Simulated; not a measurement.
# GaSi2: the cost of one run

Computed with an electronic-structure code (DFT PBEsol, scalar-relativistic, plane waves, PAW, unless a step's input says otherwise).

3 further runs of the same task are left out: 3 set aside as unsound or not needed.

### 1 The system as given

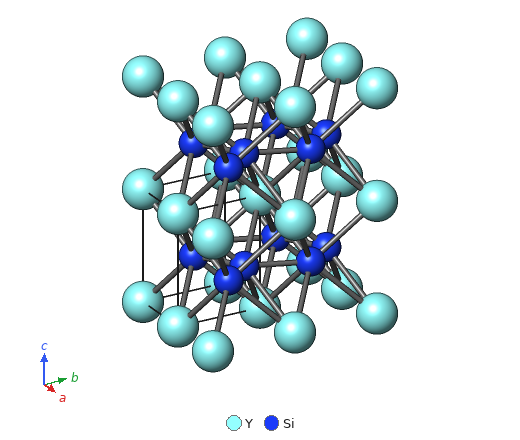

Start, viewed slightly off an axis; yttrium light teal, silicon blue. 2×2×2 cells are drawn. Atoms on the faces are drawn again on the opposite ones.

As a file:

```
Y Si
1.0
     4.06250    0.00000    0.00000
    -2.03125    3.51822    0.00000
     0.00000    0.00000    3.90238
Y Si
1 2
Direct
  0.00000 0.00000 0.00000
  0.33333 0.66667 0.50000
  0.66667 0.33333 0.50000
```

It is the result of an earlier relaxation at this level (volume 18.59 Å³/atom; gap on the mesh: none (metal)).

### 2 Swap Y → Ga

The start of GaSi2: fractional positions of relaxed YSi2, cell scaled by 0.887, a guess from tabulated radii.

### 3 A first look at the start (GaSi2)

input.yaml

```yaml
crystal:
  lattice:
    - [3.6019770446, 0.0, 0.0]
    - [-1.8009885223, 3.1194036245, 0.0]
    - [0.0, 0.0, 3.4600120129]
  atoms:
    - { symbol: Ga, position: [0.0, 0.0, 0.0] }
    - { symbol: Si, position: [0.3333333333, 0.6666666667, 0.5] }
    - { symbol: Si, position: [0.6666666667, 0.3333333333, 0.5] }
basis:
  ecutwfc: 420
kpoints:
  mp_grid: { grid: [6, 6, 6] }
hamiltonian:
  xc: pbesol
scf:
  occupations: { method: gaussian, width: 0.1 }
output:
  forces: true
  stress: true
  eigenvalues: true
```

Started as:

```
dft run input.yaml --threads 1 --pin off --max-ram 2560MiB --backend cpu --events-out ev --progress --plain --runs-dir out
```

What time and memory should one allow on 1 thread of Arm Neoverse N1, shared host?

About 2.4 s, with a peak of 0.29 GiB.
